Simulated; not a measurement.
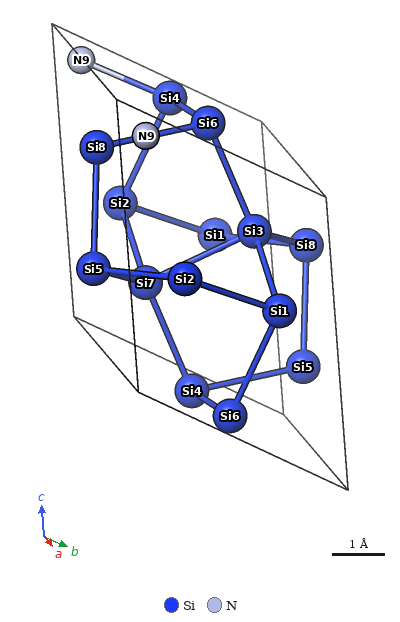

*The input geometry (ball-and-stick view of the cell of the calculation, seen slightly off an axis; atoms are numbered from 1 in the order of the input).*

Geometry relaxation, with input and output: Si₈N (part 1 of 2)

The run: geometry relaxation of Si₈N (defect cell, 9 atoms in the cell). Method and program: DFT LDA, scalar-relativistic, plane waves, PAW, PAW set soft_1, no spin polarisation.

The structure derives from a Materials Project entry. Figures and captions count atoms from 1; the log counts them from 0 in places.

The program's output:
```
Warning: [file] the record states the generating functional pbe (its physics header spells it `PBE`), which answers neither for hamiltonian.xc's functional nor for the lda family's — results may be inconsistent (PPs are generated against a specific XC)
Warning: [file] the record states the generating functional pbe (its physics header spells it `PBE`), which answers neither for hamiltonian.xc's functional nor for the lda family's — results may be inconsistent (PPs are generated against a specific XC)
Warning: output.stress: scf.convergence.dr2_threshold = 1e-7 eV (the SCF's general default) is looser than the 9e-10 eV advised for a printed stress (1e-10 eV for each atom of the cell: 9). What an SCF threshold leaves in a stress goes as its square root, and in the free energy as the threshold itself, and one threshold admits the most on a small cell: of the crystals measured, under no hybrid functional and no lock of the moments, on runs that ended without the residual-converged pass, on stresses that held no estimate of that error, the worst erred by over 100 MPa in a component at 1e-7 eV an atom and by under 5 at 1e-10. Every solve of this run answers to scf.convergence.dr2_threshold, and the tensor of one is reported: a single SCF on the reported geometry and on this run's grids (its basis.xc_grid and basis.ecutrho_ratio typed), with scf.convergence.dr2_threshold at 9e-10 eV or tighter, prints it and tightens no other solve. Else set scf.convergence.dr2_threshold to 9e-10 eV or tighter. The threshold is an SCF's pass mark: one that does not reach it within its budget of iterations ends unconverged, or closes short of it on a stop that the run arms, and scf.convergence.dr2_threshold's page says what that costs each kind of run
Engine: dft, aarch64-unknown-linux-gnu
Pseudopotentials: kind: paw
Pseudopotential: Si, paw, valence charge 4, recommended cutoff 420 eV (normal), [file]
Pseudopotential: N, paw, valence charge 5, recommended cutoff 420 eV (normal), [file]
Functional definition: SPW92
  exchange = slater_x
  correlation = pw_c
Crystal: 9 atoms, lattice volume = 139.783 Å³
Basis set: ecut = 420 eV, 2737 PW (Γ)
Bands: 28, of which v1, the nominal top of the filled ones, is band 19 counted from 1 (18 counted from 0)
Symmetry: 1 space group operations
Space group: P1 (ITA 1), of the structure as read, at distance tolerance 5.2e-5 Å
k-points: 112 of 216 (time reversal used)
Non-local potential: Si, projectors of the file, l = 0: 2, l = 1: 2, l = 2: 1
Non-local potential: N, projectors of the file, l = 0: 2, l = 1: 2, l = 2: 1
PAW form: soft (Blöchl's): semilocal exchange-correlation on the pseudo side does not see the compensation charge
PAW frozen core: Si, regenerated for the run's functional, and the local potential with it (the file was generated under x = pbe(κ = 0.804, μ = 0.2195149727645171), c = pbe(β = 0.06672455060314922))
PAW frozen core: N, regenerated for the run's functional, and the local potential with it (the file was generated under x = pbe(κ = 0.804, μ = 0.2195149727645171), c = pbe(β = 0.06672455060314922))
PAW one-centre angular grid: Si, 110 points (default); XC on 64 Gauss nodes
PAW one-centre angular grid: N, 110 points (default); XC on 64 Gauss nodes
Initial density: superposition of atomic densities (chi_scale 0.1, normalization cell, long waves kept (reshape's long-wave potential 0.13 eV rms))
Initial wavefunctions: pseudopotential atomic-orbital guess
Functional: x = slater, c = lda
SCF iter   1: F=—  HF=-5241.688608 eV  |F-HF|=—  |Δ(HF+E_count)|=         —  Δρ=4.84e-2  dr2=4.06e0  ethr=3.10e-3  ⟨swp⟩=7.6  Hψ=19585  notcnv=0
preconditioner: auto → Kerker (q_TF=auto, 2.186 Å⁻¹)  [metal: Δε(μ)=0.004 eV  Ē_g=8.735 eV  σ=0.150 eV  W_gap=0.01  n_scr=18 (ndim 8)  ℏωp=19.1 eV  f_vac=0.000  D(μ)=3.89/eV (n_scr^D=18)]
SCF iter   2: F=—  HF=-5240.949635 eV  |F-HF|=—  |Δ(HF+E_count)|=   7.39e-1  Δρ=2.86e-2  dr2=1.53e0  ethr=3.10e-3  ⟨swp⟩=2.0  Hψ=4559  notcnv=0  defer=304
SCF iter   3: F=—  HF=-5240.507541 eV  |F-HF|=—  |Δ(HF+E_count)|=   4.42e-1  Δρ=3.29e-3  dr2=1.59e-2  ethr=3.10e-3  ⟨swp⟩=3.1  Hψ=5479  notcnv=0  defer=304
SCF iter   4: F=—  HF=-5240.505542 eV  |F-HF|=—  |Δ(HF+E_count)|=   2.00e-3  Δρ=6.34e-4  dr2=1.17e-3  ethr=4.30e-5  ⟨swp⟩=2.1  Hψ=5387  notcnv=0  defer=328
SCF iter   5: F=—  HF=-5240.505247 eV  |F-HF|=—  |Δ(HF+E_count)|=   2.95e-4  Δρ=1.30e-4  dr2=3.53e-5  ethr=3.16e-6  ⟨swp⟩=3.0  Hψ=5088  notcnv=0  defer=328
SCF iter   6: F=-5240.505241 eV  HF=-5240.505242 eV  |F-HF|=7.81e-7  |Δ(HF+E_count)|=   5.22e-6  Δρ=3.61e-5  dr2=1.59e-6  ethr=6.08e-8  ⟨swp⟩=12.5  Hψ=18787  notcnv=0
SCF 1 converged in 6 iterations: F = -5240.505241 eV  dr2 = 1.59e-6
  greatest PAW one-centre occupation: 0.810 electrons in one spin orbital (limit 2), on the N atom at site 8 (counted from 0), in its partial waves of l = 0
relax step   1: F+E_penalty+E_count = -5240.50524079 eV  Δ(F+E_penalty+E_count) = +0.000e0 eV  max|allowed force component| = 1.716e0 eV/Å  Δτ_max = 0.0000 Å  (6 SCF iters, dr2 threshold 2.25e-5 eV, accepted)
Initial density: handed on by an earlier stage of this run
Initial wavefunctions: those handed on with the density
iter 1 solved again at ethr=2.35e-4 eV; its pass at ethr=3.10e-3 eV (dr2=8.71e-2 eV) is discarded
SCF iter   1: F=—  HF=-5240.903192 eV  |F-HF|=—  |Δ(HF+E_count)|=         —  Δρ=7.18e-3  dr2=8.54e-2  ethr=2.35e-4  ⟨swp⟩=1.0  Hψ=13777  notcnv=0  defer=321
preconditioner: auto → Kerker (q_TF=auto, 2.186 Å⁻¹)  [metal: Δε(μ)=0.003 eV  Ē_g=8.743 eV  σ=0.150 eV  W_gap=0.01  n_scr=18 (ndim 8)  ℏωp=19.1 eV  f_vac=0.000  D(μ)=4.24/eV (n_scr^D=24)]
SCF iter   2: F=—  HF=-5240.886658 eV  |F-HF|=—  |Δ(HF+E_count)|=   1.65e-2  Δρ=3.76e-3  dr2=2.24e-2  ethr=2.31e-4  ⟨swp⟩=1.9  Hψ=4755  notcnv=0  defer=321
SCF iter   3: F=—  HF=-5240.881909 eV  |F-HF|=—  |Δ(HF+E_count)|=   4.75e-3  Δρ=1.93e-3  dr2=5.91e-3  ethr=6.04e-5  ⟨swp⟩=2.6  Hψ=4570  notcnv=0  defer=321
SCF iter   4: F=—  HF=-5240.880722 eV  |F-HF|=—  |Δ(HF+E_count)|=   1.19e-3  Δρ=2.60e-4  dr2=9.11e-5  ethr=1.60e-5  ⟨swp⟩=2.0  Hψ=4888  notcnv=0  defer=322
SCF iter   5: F=-5240.880706 eV  HF=-5240.880707 eV  |F-HF|=1.27e-6  |Δ(HF+E_count)|=   1.50e-5  Δρ=4.39e-5  dr2=3.68e-6  ethr=2.46e-7  ⟨swp⟩=11.8  Hψ=17224  notcnv=0
SCF 2 converged in 5 iterations: F = -5240.880706 eV  dr2 = 3.68e-6
  greatest PAW one-centre occupation: 0.806 electrons in one spin orbital (limit 2), on the N atom at site 8 (counted from 0), in its partial waves of l = 0
relax step   2: F+E_penalty+E_count = -5240.88070553 eV  Δ(F+E_penalty+E_count) = -3.755e-1 eV  max|allowed force component| = 1.385e0 eV/Å  Δτ_max = 0.0885 Å  (5 SCF iters, dr2 threshold 1.00e-4 eV, accepted)
iter 1 solved again at ethr=1.05e-3 eV; its pass at ethr=3.10e-3 eV (dr2=3.87e-1 eV) is discarded
SCF iter   1: F=—  HF=-5241.534971 eV  |F-HF|=—  |Δ(HF+E_count)|=         —  Δρ=1.68e-2  dr2=3.90e-1  ethr=1.05e-3  ⟨swp⟩=1.0  Hψ=17287  notcnv=0  defer=186
preconditioner: auto → Kerker (q_TF=auto, 2.186 Å⁻¹)  [metal: Δε(μ)=0.003 eV  Ē_g=8.870 eV  σ=0.150 eV  W_gap=0.01  n_scr=18 (ndim 8)  ℏωp=19.1 eV  f_vac=0.000  D(μ)=4.05/eV (n_scr^D=18)]
SCF iter   2: F=—  HF=-5241.458042 eV  |F-HF|=—  |Δ(HF+E_count)|=   7.69e-2  Δρ=8.38e-3  dr2=8.07e-2  ethr=1.05e-3  ⟨swp⟩=2.5  Hψ=4704  notcnv=0  defer=186
SCF iter   3: F=—  HF=-5241.439917 eV  |F-HF|=—  |Δ(HF+E_count)|=   1.81e-2  Δρ=3.38e-3  dr2=1.69e-2  ethr=2.18e-4  ⟨swp⟩=2.2  Hψ=5098  notcnv=0  defer=261
SCF iter   4: F=—  HF=-5241.435951 eV  |F-HF|=—  |Δ(HF+E_count)|=   3.97e-3  Δρ=5.29e-4  dr2=4.19e-4  ethr=4.56e-5  ⟨swp⟩=2.6  Hψ=4848  notcnv=0  defer=311
SCF iter   5: F=—  HF=-5241.435873 eV  |F-HF|=—  |Δ(HF+E_count)|=   7.88e-5  Δρ=1.02e-4  dr2=1.69e-5  ethr=2.70e-7  ⟨swp⟩=10.2  Hψ=18985  notcnv=0
SCF iter   6: F=-5241.435870 eV  HF=-5241.435870 eV  |F-HF|=5.72e-7  |Δ(HF+E_count)|=   2.36e-6  Δρ=2.34e-5  dr2=9.51e-7  ethr=4.56e-8  ⟨swp⟩=6.0  Hψ=12828  notcnv=0
SCF 3 converged in 6 iterations: F = -5241.435870 eV  dr2 = 9.51e-7
  greatest PAW one-centre occupation: 0.802 electrons in one spin orbital (limit 2), on the N atom at site 8 (counted from 0), in its partial waves of l = 0
relax step   3: F+E_penalty+E_count = -5241.43586975 eV  Δ(F+E_penalty+E_count) = -5.552e-1 eV  max|allowed force component| = 6.990e-1 eV/Å  Δτ_max = 0.1925 Å  (6 SCF iters, dr2 threshold 1.00e-4 eV, accepted)
iter 1 solved again at ethr=6.64e-4 eV; its pass at ethr=3.10e-3 eV (dr2=2.46e-1 eV) is discarded
SCF iter   1: F=—  HF=-5241.721524 eV  |F-HF|=—  |Δ(HF+E_count)|=         —  Δρ=1.55e-2  dr2=2.48e-1  ethr=6.64e-4  ⟨swp⟩=1.0  Hψ=18410  notcnv=0  defer=119
preconditioner: auto → Kerker (q_TF=auto, 2.186 Å⁻¹)  [metal: Δε(μ)=0.009 eV  Ē_g=8.797 eV  σ=0.150 eV  W_gap=0.04  n_scr=18 (ndim 8)  ℏωp=19.1 eV  f_vac=0.000  D(μ)=3.95/eV (n_scr^D=18)]
SCF iter   2: F=—  HF=-5241.676069 eV  |F-HF|=—  |Δ(HF+E_count)|=   4.55e-2  Δρ=8.83e-3  dr2=8.16e-2  ethr=6.64e-4  ⟨swp⟩=1.0  Hψ=2820  notcnv=0  defer=119
SCF iter   3: F=—  HF=-5241.654841 eV  |F-HF|=—  |Δ(HF+E_count)|=   2.12e-2  Δρ=1.37e-3  dr2=2.74e-3  ethr=2.21e-4  ⟨swp⟩=2.3  Hψ=4926  notcnv=0  defer=119
SCF iter   4: F=—  HF=-5241.654349 eV  |F-HF|=—  |Δ(HF+E_count)|=   4.92e-4  Δρ=4.53e-4  dr2=2.63e-4  ethr=7.42e-6  ⟨swp⟩=2.0  Hψ=5016  notcnv=0  defer=159
SCF iter   5: F=—  HF=-5241.654319 eV  |F-HF|=—  |Δ(HF+E_count)|=   2.99e-5  Δρ=1.10e-4  dr2=2.20e-5  ethr=2.70e-7  ⟨swp⟩=9.9  Hψ=17529  notcnv=0
SCF iter   6: F=-5241.654315 eV  HF=-5241.654316 eV  |F-HF|=4.22e-7  |Δ(HF+E_count)|=   2.89e-6  Δρ=1.91e-5  dr2=1.01e-6  ethr=5.95e-8  ⟨swp⟩=5.9  Hψ=11609  notcnv=0
SCF 4 converged in 6 iterations: F = -5241.654315 eV  dr2 = 1.01e-6
  greatest PAW one-centre occupation: 0.797 electrons in one spin orbital (limit 2), on the N atom at site 8 (counted from 0), in its partial waves of l = 0
relax step   4: F+E_penalty+E_count = -5241.65431539 eV  Δ(F+E_penalty+E_count) = -2.184e-1 eV  max|allowed force component| = 5.599e-1 eV/Å  Δτ_max = 0.2000 Å  (6 SCF iters, dr2 threshold 1.00e-4 eV, accepted)
SCF iter   1: F=—  HF=-5241.759289 eV  |F-HF|=—  |Δ(HF+E_count)|=         —  Δρ=9.60e-3  dr2=1.48e-1  ethr=1.28e-3  ⟨swp⟩=4.0  Hψ=10804  notcnv=0  defer=306
preconditioner: auto → Kerker (q_TF=auto, 2.186 Å⁻¹)  [metal: Δε(μ)=0.009 eV  Ē_g=8.860 eV  σ=0.150 eV  W_gap=0.03  n_scr=18 (ndim 8)  ℏωp=19.1 eV  f_vac=0.000  D(μ)=3.92/eV (n_scr^D=18)]
SCF iter   2: F=—  HF=-5241.729277 eV  |F-HF|=—  |Δ(HF+E_count)|=   3.00e-2  Δρ=4.28e-3  dr2=2.64e-2  ethr=3.99e-4  ⟨swp⟩=2.1  Hψ=6084  notcnv=0  defer=309
SCF iter   3: F=—  HF=-5241.723274 eV  |F-HF|=—  |Δ(HF+E_count)|=   6.00e-3  Δρ=1.77e-3  dr2=5.23e-3  ethr=7.14e-5  ⟨swp⟩=2.0  Hψ=4909  notcnv=0  defer=309
SCF iter   4: F=—  HF=-5241.721958 eV  |F-HF|=—  |Δ(HF+E_count)|=   1.32e-3  Δρ=2.58e-4  dr2=1.04e-4  ethr=1.41e-5  ⟨swp⟩=2.6  Hψ=4764  notcnv=0  defer=309
SCF iter   5: F=-5241.721940 eV  HF=-5241.721943 eV  |F-HF|=2.53e-6  |Δ(HF+E_count)|=   1.54e-5  Δρ=5.78e-5  dr2=5.53e-6  ethr=2.16e-7  ⟨swp⟩=9.8  Hψ=17137  notcnv=0
SCF 5 converged in 5 iterations: F = -5241.721940 eV  dr2 = 5.53e-6
  greatest PAW one-centre occupation: 0.799 electrons in one spin orbital (limit 2), on the N atom at site 8 (counted from 0), in its partial waves of l = 0
relax step   5: F+E_penalty+E_count = -5241.72194036 eV  Δ(F+E_penalty+E_count) = -6.762e-2 eV  max|allowed force component| = 2.937e-1 eV/Å  Δτ_max = 0.0932 Å  (5 SCF iters, dr2 threshold 7.98e-5 eV, accepted)
SCF iter   1: F=—  HF=-5241.744720 eV  |F-HF|=—  |Δ(HF+E_count)|=         —  Δρ=4.88e-3  dr2=2.71e-2  ethr=1.46e-3  ⟨swp⟩=3.9  Hψ=9610  notcnv=0  defer=318
preconditioner: auto → Kerker (q_TF=auto, 2.186 Å⁻¹)  [metal: Δε(μ)=0.004 eV  Ē_g=8.792 eV  σ=0.150 eV  W_gap=0.02  n_scr=18 (ndim 8)  ℏωp=19.1 eV  f_vac=0.000  D(μ)=4.18/eV (n_scr^D=18)]
SCF iter   2: F=—  HF=-5241.739513 eV  |F-HF|=—  |Δ(HF+E_count)|=   5.21e-3  Δρ=2.53e-3  dr2=7.06e-3  ethr=7.31e-5  ⟨swp⟩=2.0  Hψ=6080  notcnv=0  defer=314
SCF iter   3: F=—  HF=-5241.737864 eV  |F-HF|=—  |Δ(HF+E_count)|=   1.65e-3  Δρ=1.07e-3  dr2=1.44e-3  ethr=1.91e-5  ⟨swp⟩=2.1  Hψ=4915  notcnv=0  defer=314
SCF iter   4: F=—  HF=-5241.737515 eV  |F-HF|=—  |Δ(HF+E_count)|=   3.49e-4  Δρ=1.33e-4  dr2=2.59e-5  ethr=3.88e-6  ⟨swp⟩=2.0  Hψ=4748  notcnv=0  defer=314
SCF iter   5: F=-5241.737512 eV  HF=-5241.737513 eV  |F-HF|=6.86e-7  |Δ(HF+E_count)|=   2.38e-6  Δρ=2.88e-5  dr2=1.58e-6  ethr=6.42e-8  ⟨swp⟩=11.4  Hψ=15822  notcnv=0
SCF 6 converged in 5 iterations: F = -5241.737512 eV  dr2 = 1.58e-6
  greatest PAW one-centre occupation: 0.798 electrons in one spin orbital (limit 2), on the N atom at site 8 (counted from 0), in its partial waves of l = 0
relax step   6: F+E_penalty+E_count = -5241.73751190 eV  Δ(F+E_penalty+E_count) = -1.557e-2 eV  max|allowed force component| = 7.021e-2 eV/Å  Δτ_max = 0.0656 Å  (5 SCF iters, dr2 threshold 2.37e-5 eV, accepted)
SCF iter   1: F=—  HF=-5241.739989 eV  |F-HF|=—  |Δ(HF+E_count)|=         —  Δρ=1.81e-3  dr2=3.72e-3  ethr=1.82e-4  ⟨swp⟩=3.2  Hψ=8220  notcnv=0  defer=311
preconditioner: auto → Kerker (q_TF=auto, 2.186 Å⁻¹)  [metal: Δε(μ)=0.007 eV  Ē_g=8.807 eV  σ=0.150 eV  W_gap=0.03  n_scr=18 (ndim 8)  ℏωp=19.1 eV  f_vac=0.000  D(μ)=4.12/eV (n_scr^D=18)]
SCF iter   2: F=—  HF=-5241.739351 eV  |F-HF|=—  |Δ(HF+E_count)|=   6.38e-4  Δρ=1.03e-3  dr2=1.20e-3  ethr=1.00e-5  ⟨swp⟩=1.0  Hψ=4032  notcnv=0  defer=311
SCF iter   3: F=—  HF=-5241.739084 eV  |F-HF|=—  |Δ(HF+E_count)|=   2.67e-4  Δρ=3.92e-4  dr2=2.03e-4  ethr=3.24e-6  ⟨swp⟩=2.5  Hψ=4753  notcnv=0  defer=311
SCF iter   4: F=—  HF=-5241.739041 eV  |F-HF|=—  |Δ(HF+E_count)|=   4.28e-5  Δρ=6.59e-5  dr2=4.88e-6  ethr=5.49e-7  ⟨swp⟩=2.0  Hψ=4835  notcnv=0  defer=311
SCF iter   5: F=—  HF=-5241.739040 eV  |F-HF|=—  |Δ(HF+E_count)|=   8.45e-7  Δρ=1.29e-5  dr2=2.80e-7  ethr=1.32e-8  ⟨swp⟩=2.5  Hψ=4937  notcnv=0  defer=311
SCF iter   6: F=-5241.739040 eV  HF=-5241.739040 eV  |F-HF|=8.49e-9  |Δ(HF+E_count)|=   4.26e-8  Δρ=3.26e-6  dr2=2.34e-8  ethr=2.70e-10  ⟨swp⟩=11.6  Hψ=15742  notcnv=0
SCF 7 converged in 6 iterations: F = -5241.739040 eV  dr2 = 2.34e-8
relax step   7: F+E_penalty+E_count = -5241.73903998 eV  Δ(F+E_penalty+E_count) = -1.528e-3 eV  max|allowed force component| = 5.397e-2 eV/Å  Δτ_max = 0.0276 Å  (6 SCF iters, accepted)
SCF iter   1: F=—  HF=-5241.740106 eV  |F-HF|=—  |Δ(HF+E_count)|=         —  Δρ=8.70e-4  dr2=8.08e-4  ethr=2.36e-5  ⟨swp⟩=2.0  Hψ=7754  notcnv=0  defer=310
preconditioner: auto → Kerker (q_TF=auto, 2.186 Å⁻¹)  [metal: Δε(μ)=0.006 eV  Ē_g=8.802 eV  σ=0.150 eV  W_gap=0.02  n_scr=18 (ndim 8)  ℏωp=19.1 eV  f_vac=0.000  D(μ)=4.14/eV (n_scr^D=18)]
SCF iter   2: F=—  HF=-5241.739970 eV  |F-HF|=—  |Δ(HF+E_count)|=   1.36e-4  Δρ=5.05e-4  dr2=2.80e-4  ethr=2.18e-6  ⟨swp⟩=1.0  Hψ=4032  notcnv=0  defer=310
SCF iter   3: F=—  HF=-5241.739897 eV  |F-HF|=—  |Δ(HF+E_count)|=   7.29e-5  Δρ=9.46e-5  dr2=1.13e-5  ethr=7.56e-7  ⟨swp⟩=2.4  Hψ=4923  notcnv=0  defer=310
SCF iter   4: F=—  HF=-5241.739893 eV  |F-HF|=—  |Δ(HF+E_count)|=   3.94e-6  Δρ=2.86e-5  dr2=1.02e-6  ethr=3.05e-8  ⟨swp⟩=2.0  Hψ=4859  notcnv=0  defer=310
SCF iter   5: F=-5241.739893 eV  HF=-5241.739893 eV  |F-HF|=2.90e-8  |Δ(HF+E_count)|=   1.07e-7  Δρ=6.17e-6  dr2=7.70e-8  ethr=2.70e-10  ⟨swp⟩=9.8  Hψ=16615  notcnv=0
SCF 8 converged in 5 iterations: F = -5241.739893 eV  dr2 = 7.70e-8
relax step   8: F+E_penalty+E_count = -5241.73989278 eV  Δ(F+E_penalty+E_count) = -8.528e-4 eV  max|allowed force component| = 9.927e-3 eV/Å  Δτ_max = 0.0139 Å  (5 SCF iters, accepted)
```

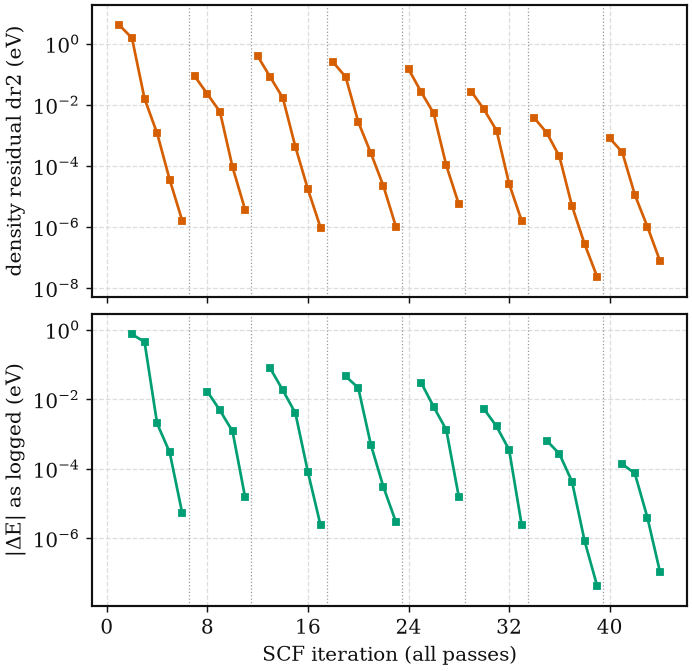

*Convergence of the self-consistent field: density residual dr2 and size of the energy change against the SCF iteration. The dotted lines part the SCF passes of the relaxation: geometry steps, rejected trials and re-solves on a re-selected basis.*

The 8 passes take 5 to 6 iterations each, 44 in all.

Timing: the LDA relaxation behind this (9 atoms in its input) took 81 s on 4 threads of Arm Neoverse V2, with a peak memory of 0.64 GiB. The command was `dft run input.yaml --threads 4 --pin off --max-ram 8192MiB --backend cpu --events-out ev --progress --plain --runs-dir out`. The host was shared with other jobs. The program was a development build.
